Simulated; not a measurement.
# ZnS (Wurtzite-2H, P6_3mc): pressure against volume, fitted and tested on a withheld row

The database entry behind the starting cell differs from later determinations by our own check (about 0.4 % short), so it need not match the best structure at ambient conditions.

System: ZnS (Wurtzite-2H, P6_3mc), 2 S and 2 Zn in the cell. From the study “ZnS (Wurtzite-2H, P6_3mc): zone-centre modes under pressure”.

Method: DFT PBE, scalar-relativistic, plane waves, PAW; PAW set soft_1. Settings shared by all rows: cutoff 420 eV. Only the zone centre was solved, so an instability at another wavevector cannot show here.

Each row is one cell with its response, relaxed at fixed volume as far as symmetry leaves anything free; energies are extrapolated to zero smearing, and E0 is that at rest; the axis is the Cartesian z axis of the cell; shape and atoms are relaxed in each cell where symmetry leaves them free.

The table, with one value held back:

```
volume (Å³/atom)  pressure (GPa)
          18.167            9.19
          18.571            6.93
          18.975            4.90
          19.379               ?
          19.782            1.46
          19.984            0.71
          20.186            0.00
           20.59           -1.31
          20.993           -2.49
          21.397           -3.54
```

What pressure should the row at volume = 19.379 Å³/atom hold? Fit a suitable law to the other rows.

**Law.** The bulk modulus is B = −dP/d ln V, and it changes with volume, so the pressure is fitted as a parabola in u = ln(V/19.984). In symbols, P = c0 + c1 u + c2 u², with pressure in GPa.

**Fit.** Least squares on 9 rows gives c0 = 0.70435, c1 = -73.061 and c2 = 164.518.

```
volume (Å³/atom)          u  computed     fit  computed − fit
          18.167  -0.095325      9.19   9.164           0.026
          18.571  -0.073331      6.93   6.947          -0.017
          18.975   -0.05181      4.90   4.931          -0.031
          19.782   -0.01016      1.46   1.464          -0.004
          19.984          0      0.71   0.704           0.006
          20.186   0.010057      0.00  -0.014           0.014
           20.59   0.029874     -1.31  -1.331           0.021
          20.993   0.049257     -2.49  -2.495           0.005
          21.397   0.068319     -3.54  -3.519          -0.021
```

At V = 19.984, where u = 0, the slope gives B = −dP/d ln V = 73.1 GPa. The fit crosses zero pressure at u = 0.00986, V = 20.18 Å³/atom.

**Prediction.** At volume = 19.379 Å³/atom, u = -0.030742, so the law predicts 3.106 GPa. The computed value is 3.08 GPa, 0.026 below the prediction (0.8 % of it). The row lies between fitted rows, so this is an interpolation. The miss is 1.4 times the rms residual of the fit, 0.019.

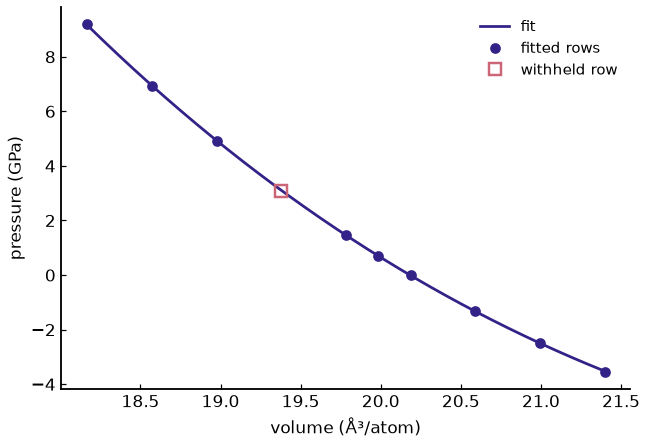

The rows, the fitted law and the withheld row.

Measured cost of this study's runs, whether or not they are used above (PBE, ZnS, 4 atoms, cutoff 420 eV), all on 8 threads of Intel Xeon at 2.70GHz, shared host:

| run | k-mesh | runs | wall time |
| --- | --- | --- | --- |
| cell relaxation | 9×9×6 | 1 | 8.3 s |
| cell relaxation | 12×12×8 | 10 | 6.8 to 17 s each |
| DFPT phonons and Raman tensors | 12×12×8 | 1 | 5.3 min |
| DFPT phonons | 12×12×8 | 9 | 90 s to 2.4 min each |

[Logs are printed without paths, hosts, clocks, repeated set-up lines and the standing remarks that a program may print on its own settings, such as how far it seeks lower states.]

[Hosts, paths, dates, database ids (printed as entryN), source tags and the programs' standing remarks are cut or masked in the printed files.]
